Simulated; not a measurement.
# CH5ClOSn: a spread of methods and bases

How do the results and run time of CH5ClOSn respond when the settings are drawn wide?

Computed with an electronic-structure code, Gaussian basis. Level: the settings change from run to run.

**1. The relaxed structure**

The geometry comes from an earlier relaxation with PBE0-D4 in a triple-zeta def2 set; it is a stationary point, not always the lowest conformer. Sn takes a core potential in def2 sets; no spin-orbit term is included.

9 atoms, charge 0, spin multiplicity 1.

Atoms are counted from 1 here; the program's logs count them from 0.

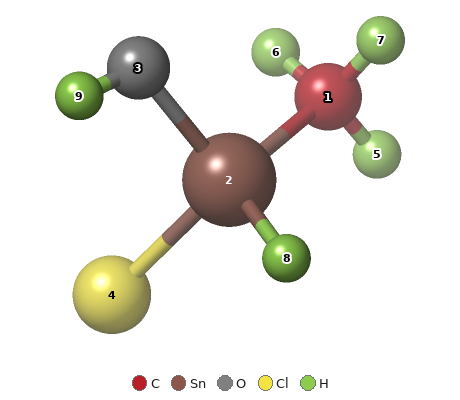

The geometry (carbon red, tin brown, oxygen grey, chlorine yellow, hydrogen green); atoms are numbered from 1 in the order of the file.

As a file:

```mol
CH5ClOSn
  3D, bonds by distance, orders not assigned

  9  8  0  0  0  0  0  0  0  0999 V2000
    0.2387    1.2316   -0.7752 C   0  0
   -0.0396   -0.7190   -0.0110 Sn  0  0
    0.4216   -0.5937    1.8869 O   0  0
   -2.3148   -1.2562   -0.0981 Cl  0  0
   -0.0770    1.2719   -1.8169 H   0  0
   -0.3641    1.9179   -0.1820 H   0  0
    1.2901    1.5076   -0.6974 H   0  0
    0.7660   -2.0428   -0.7242 H   0  0
    0.1672   -1.3635    2.4009 H   0  0
  1  2  8  0
  2  3  8  0
  2  4  8  0
  1  5  8  0
  1  6  8  0
  1  7  8  0
  2  8  8  0
  3  9  8  0
M  END
```

**2. RPBE/x2c-TZVPPall**

Set apart from the defaults: finite nuclei, the search for lower states set to off.

Contents of in.yaml:

```yaml
crystal:
  periodic: [false, false, false]
  atoms:
    - {symbol: C, position_ang: [0.238711, 1.231585, -0.775247]}
    - {symbol: Sn, position_ang: [-0.039557, -0.718955, -0.010965]}
    - {symbol: O, position_ang: [0.421637, -0.593697, 1.886896]}
    - {symbol: Cl, position_ang: [-2.314799, -1.256156, -0.098113]}
    - {symbol: H, position_ang: [-0.076960, 1.271920, -1.816894]}
    - {symbol: H, position_ang: [-0.364123, 1.917869, -0.181976]}
    - {symbol: H, position_ang: [1.290150, 1.507637, -0.697398]}
    - {symbol: H, position_ang: [0.766037, -2.042784, -0.724217]}
    - {symbol: H, position_ang: [0.167203, -1.363519, 2.400913]}
basis:
  gaussian: {orbitals: x2c-TZVPPall, nuclear_model: gaussian}
hamiltonian: {xc: {name: RPBE}}
scf: {lower_state_search: off}
output: {forces: true}
```

Run with:

```bash
$ dft run in.yaml --threads 4 --pin off --events-out ev --progress --plain --max-ram 10444MiB
```

The log of the run (excerpt; [...] marks lines left out):

```text
Functional definition: RPBE
  name "RPBE"
  cite "Hammer, Hansen & Nørskov, Phys. Rev. B 59, 7413 (1999) doi:10.1103/PhysRevB.59.7413"
  cite "Perdew, Burke & Ernzerhof, Phys. Rev. Lett. 77, 3865 (1996) doi:10.1103/PhysRevLett.77.3865"
[...]
1491 factors; their error is unknown
[...]
mean field -183800.52558783 eV, -6754.5447308820 hartree, gradient 2.5e-6 eV, S^2 0.000000; 0 other end points of the search recorded, 0 dependent functions left out
[...]
reference -183800.52562834 eV, -6754.5447323707 hartree; 43, 43 occupied and 191, 191 virtual orbitals, 1491 factors
Total energy: -183800.52562834 eV, -6754.5447323707 hartree
Relativity: scalar
Atom 0 at     0.238711     1.231585    -0.775247 Å, force     0.062925     0.273756    -0.098308 eV/Å
Atom 1 at    -0.039557    -0.718955    -0.010965 Å, force     0.052534    -0.235807    -0.453243 eV/Å
Atom 2 at     0.421637    -0.593697     1.886896 Å, force     0.370452     0.490413     0.622053 eV/Å
Atom 3 at    -2.314799    -1.256156    -0.098113 Å, force    -0.570781    -0.140799    -0.041215 eV/Å
Atom 4 at    -0.076960     1.271920    -1.816894 Å, force    -0.064355     0.017611    -0.229162 eV/Å
Atom 5 at    -0.364123     1.917869    -0.181976 Å, force    -0.125860     0.164239     0.119267 eV/Å
Atom 6 at     1.290150     1.507637    -0.697398 Å, force     0.232354     0.079507     0.006473 eV/Å
Atom 7 at     0.766037    -2.042784    -0.724217 Å, force     0.170294    -0.251121    -0.155746 eV/Å
Atom 8 at     0.167203    -1.363519     2.400913 Å, force    -0.127563    -0.397799     0.229881 eV/Å
Dipole moment:     0.364350     0.079080    -0.206802 e Å
Checks for a lower state left out: stability, starts, cluster_reference, orbital_swaps, neighbouring_geometries, increment
```

It took 2.3 s on 4 threads of Arm Neoverse V1, shared host.

Largest force 0.874 eV/Å, dipole 2.05 D.

**3. BLYP/def2-SVPD**

Options: D3(BJ) dispersion, the search for lower states set to off.

in.yaml: that of step 2 with these lines changed.

```diff
@@ -13,4 +13,4 @@
 basis:
-  gaussian: {orbitals: x2c-TZVPPall, nuclear_model: gaussian}
-hamiltonian: {xc: {name: RPBE}}
+  gaussian: {orbitals: def2-SVPD}
+hamiltonian: {xc: {name: BLYP}, dispersion: d3bj}
 scf: {lower_state_search: off}
```

The command is unchanged.

The log of the run (excerpt; [...] marks lines left out):

```text
Functional definition: BLYP
  name "BLYP"
  cite "Becke, Phys. Rev. A 38, 3098 (1988) doi:10.1103/PhysRevA.38.3098"
  cite "Lee, Yang & Parr, Phys. Rev. B 37, 785 (1988) doi:10.1103/PhysRevB.37.785"
[...]
1303 factors; their error is unknown
[...]
mean field -21512.43378692 eV, -790.5673600180 hartree, gradient 3.0e-6 eV, S^2 0.000000; 0 other end points of the search recorded, 0 dependent functions left out
[...]
reference -21512.43417699 eV, -790.5673743526 hartree; 29, 29 occupied and 113, 113 virtual orbitals, 1303 factors
Total energy: -21512.84982502 eV, -790.5826491361 hartree
Atom 0 at     0.238711     1.231585    -0.775247 Å, force     0.047166     0.176579    -0.072269 eV/Å
Atom 1 at    -0.039557    -0.718955    -0.010965 Å, force     0.462990    -0.185066    -1.042989 eV/Å
Atom 2 at     0.421637    -0.593697     1.886896 Å, force     0.503816     0.633812     1.012532 eV/Å
Atom 3 at    -2.314799    -1.256156    -0.098113 Å, force    -1.090037    -0.255566    -0.054402 eV/Å
Atom 4 at    -0.076960     1.271920    -1.816894 Å, force    -0.144011     0.021524    -0.460722 eV/Å
Atom 5 at    -0.364123     1.917869    -0.181976 Å, force    -0.271473     0.310667     0.264014 eV/Å
Atom 6 at     1.290150     1.507637    -0.697398 Å, force     0.469563     0.132654     0.038499 eV/Å
Atom 7 at     0.766037    -2.042784    -0.724217 Å, force     0.168367    -0.283865    -0.154330 eV/Å
Atom 8 at     0.167203    -1.363519     2.400913 Å, force    -0.146380    -0.550738     0.469668 eV/Å
Dipole moment:     0.391349     0.083001    -0.246773 e Å
Checks for a lower state left out: stability, starts, cluster_reference, orbital_swaps, neighbouring_geometries, increment
```

It took 1.1 s on 4 threads of Arm Neoverse V1, shared host.

Largest force 1.296 eV/Å, dipole 2.26 D.

**4. B97M-V/def2-TZVP**

Options: coordinates scaled by 1.05.

Contents of in.yaml:

```yaml
crystal:
  periodic: [false, false, false]
  atoms:
    - {symbol: C, position_ang: [0.250647, 1.293164, -0.814009]}
    - {symbol: Sn, position_ang: [-0.041535, -0.754902, -0.011513]}
    - {symbol: O, position_ang: [0.442719, -0.623382, 1.981241]}
    - {symbol: Cl, position_ang: [-2.430539, -1.318964, -0.103019]}
    - {symbol: H, position_ang: [-0.080808, 1.335516, -1.907739]}
    - {symbol: H, position_ang: [-0.382330, 2.013762, -0.191075]}
    - {symbol: H, position_ang: [1.354658, 1.583018, -0.732268]}
    - {symbol: H, position_ang: [0.804339, -2.144923, -0.760428]}
    - {symbol: H, position_ang: [0.175563, -1.431695, 2.520959]}
basis:
  gaussian: {orbitals: def2-TZVP}
hamiltonian: {xc: {name: B97M-V}}
output: {forces: true}
```

The command is unchanged.

The log of the run (excerpt; [...] marks lines left out):

```text
Functional definition: B97M-V
  name "B97M-V"
  cite "Mardirossian & Head-Gordon, J. Chem. Phys. 142, 074111 (2015) doi:10.1063/1.4907719"
  cite "Becke, J. Chem. Phys. 107, 8554 (1997) doi:10.1063/1.475007"
  cite "Vydrov & Van Voorhis, J. Chem. Phys. 133, 244103 (2010) doi:10.1063/1.3521275"
  # Of w^i u^j: cxij and so on, Table III.
[...]
  gx(w, u) = cx00 + cx01*u + cx02*u^2 + (cx10 + cx11*u)*w
  gss(w, u) = css00 + css02*u^2 + css10*w + (css32*w^3 + css42*w^4)*u^2
  gos(w, u) = cos00 + cos01*u + cos03*u^3 + cos10*w + cos32*w^3*u^2
[...]
      + integral(e_c_pw_mod_opposite_spin*gos(b97_w_opposite, b97_u_opposite)) + vv10(b, c)
1195 factors; their error is unknown
[...]
mean field -21519.04658789 eV, -790.8103759713 hartree, gradient 1.5e-5 eV, S^2 0.000000; 0 other end points of the search recorded, 0 dependent functions left out
[...]
Total energy: -21519.04666027 eV, -790.8103786313 hartree
Atom 0 at     0.250647     1.293164    -0.814009 Å, force     0.056293     0.592744    -0.156182 eV/Å
Atom 1 at    -0.041535    -0.754902    -0.011513 Å, force    -0.293054     0.127819     0.872435 eV/Å
Atom 2 at     0.442719    -0.623382     1.981241 Å, force    -0.833411    -1.599986    -0.379729 eV/Å
Atom 3 at    -2.430539    -1.318964    -0.103019 Å, force     1.206452     0.290590     0.027764 eV/Å
Atom 4 at    -0.080808     1.335516    -1.907739 Å, force     0.496349    -0.103585     1.674000 eV/Å
Atom 5 at    -0.382330     2.013762    -0.191075 Å, force     0.964487    -1.124062    -0.945758 eV/Å
Atom 6 at     1.354658     1.583018    -0.732268 Å, force    -1.675464    -0.467842    -0.113445 eV/Å
Atom 7 at     0.804339    -2.144923    -0.760428 Å, force    -0.404397     0.663749     0.337949 eV/Å
Atom 8 at     0.175563    -1.431695     2.520959 Å, force     0.482745     1.620572    -1.317033 eV/Å
Dipole moment:     0.444386     0.110577    -0.252644 e Å
```

Wall time 7.5 s (4 threads of Arm Neoverse V1, shared host).

Largest force 2.143 eV/Å, dipole 2.51 D.

**5. PBE/x2c-TZVPPall**

Contents of in.yaml:

```yaml
crystal:
  periodic: [false, false, false]
  atoms:
    - {symbol: C, position_ang: [0.238711, 1.231585, -0.775247]}
    - {symbol: Sn, position_ang: [-0.039557, -0.718955, -0.010965]}
    - {symbol: O, position_ang: [0.421637, -0.593697, 1.886896]}
    - {symbol: Cl, position_ang: [-2.314799, -1.256156, -0.098113]}
    - {symbol: H, position_ang: [-0.076960, 1.271920, -1.816894]}
    - {symbol: H, position_ang: [-0.364123, 1.917869, -0.181976]}
    - {symbol: H, position_ang: [1.290150, 1.507637, -0.697398]}
    - {symbol: H, position_ang: [0.766037, -2.042784, -0.724217]}
    - {symbol: H, position_ang: [0.167203, -1.363519, 2.400913]}
basis:
  gaussian: {orbitals: x2c-TZVPPall}
hamiltonian: {xc: {name: PBE}}
output: {forces: true}
```

Same command.

The log of the run (excerpt; [...] marks lines left out):

```text
Functional definition: PBE
  name "PBE"
  cite "Perdew, Burke & Ernzerhof, Phys. Rev. Lett. 77, 3865 (1996) doi:10.1103/PhysRevLett.77.3865"
  parent pbe
[...]
1491 factors; their error is unknown
[...]
mean field -183787.24746031 eV, -6754.0567686957 hartree, gradient 4.1e-5 eV, S^2 0.000000; 0 other end points of the search recorded, 0 dependent functions left out
[...]
reference -183787.24750042 eV, -6754.0567701698 hartree; 43, 43 occupied and 191, 191 virtual orbitals, 1491 factors
Total energy: -183787.24750042 eV, -6754.0567701698 hartree
Relativity: scalar
Atom 0 at     0.238711     1.231585    -0.775247 Å, force     0.039781     0.149639    -0.038446 eV/Å
Atom 1 at    -0.039557    -0.718955    -0.010965 Å, force     0.011851    -0.131520    -0.357797 eV/Å
Atom 2 at     0.421637    -0.593697     1.886896 Å, force     0.305069     0.478919     0.390014 eV/Å
Atom 3 at    -2.314799    -1.256156    -0.098113 Å, force    -0.382384    -0.091634    -0.027120 eV/Å
Atom 4 at    -0.076960     1.271920    -1.816894 Å, force    -0.057697     0.000363    -0.188849 eV/Å
Atom 5 at    -0.364123     1.917869    -0.181976 Å, force    -0.109338     0.129060     0.106362 eV/Å
Atom 6 at     1.290150     1.507637    -0.697398 Å, force     0.194015     0.055656     0.010473 eV/Å
Atom 7 at     0.766037    -2.042784    -0.724217 Å, force     0.127967    -0.195485    -0.117830 eV/Å
Atom 8 at     0.167203    -1.363519     2.400913 Å, force    -0.129265    -0.394998     0.223193 eV/Å
Dipole moment:     0.365826     0.076154    -0.210720 e Å
```

It took 3 s on 4 threads of Arm Neoverse V1, shared host.

Largest force 0.689 eV/Å, dipole 2.06 D.

**6. BHLYP/def2-TZVP**

This run has D3(BJ) with three-body dispersion.

in.yaml: that of step 5 with these lines changed.

```diff
@@ -13,4 +13,4 @@
 basis:
-  gaussian: {orbitals: x2c-TZVPPall}
-hamiltonian: {xc: {name: PBE}}
+  gaussian: {orbitals: def2-TZVP}
+hamiltonian: {xc: {name: BHLYP}, dispersion: d3bjatm}
 output: {forces: true}
```

Launched as before.

The log of the run (excerpt; [...] marks lines left out):

```text
Functional definition: BHLYP
  name "BHLYP"
  cite "Becke, J. Chem. Phys. 98, 1372 (1993) doi:10.1063/1.464304"
  cite "Becke, Phys. Rev. A 38, 3098 (1988) doi:10.1103/PhysRevA.38.3098"
  cite "Lee, Yang & Parr, Phys. Rev. B 37, 785 (1988) doi:10.1103/PhysRevB.37.785"
[...]
1391 factors; their error is unknown
[...]
mean field -21519.57181251 eV, -790.8296776202 hartree, gradient 2.1e-5 eV, S^2 0.000000; 0 other end points of the search recorded, 0 dependent functions left out
[...]
reference -21519.57200038 eV, -790.8296845242 hartree; 29, 29 occupied and 150, 150 virtual orbitals, 1391 factors
Total energy: -21519.87282698 eV, -790.8407396980 hartree
Atom 0 at     0.238711     1.231585    -0.775247 Å, force     0.027427     0.212336    -0.092413 eV/Å
Atom 1 at    -0.039557    -0.718955    -0.010965 Å, force     0.111325    -0.031716     0.118031 eV/Å
Atom 2 at     0.421637    -0.593697     1.886896 Å, force    -0.217480    -0.477792    -0.006731 eV/Å
Atom 3 at    -2.314799    -1.256156    -0.098113 Å, force     0.023774     0.005712     0.010973 eV/Å
Atom 4 at    -0.076960     1.271920    -1.816894 Å, force     0.088420     0.006691     0.276771 eV/Å
Atom 5 at    -0.364123     1.917869    -0.181976 Å, force     0.165791    -0.177674    -0.164832 eV/Å
Atom 6 at     1.290150     1.507637    -0.697398 Å, force    -0.285338    -0.061785    -0.026068 eV/Å
Atom 7 at     0.766037    -2.042784    -0.724217 Å, force    -0.061809     0.114328     0.070242 eV/Å
Atom 8 at     0.167203    -1.363519     2.400913 Å, force     0.147890     0.409899    -0.185973 eV/Å
Dipole moment:     0.391923     0.046668    -0.260889 e Å
```

It took 3 s on 4 threads of Arm Neoverse V1, shared host; peak memory 0.46 GiB.

Largest force 0.525 eV/Å, dipole 2.27 D.

(Part 1 of 2 ends here.)
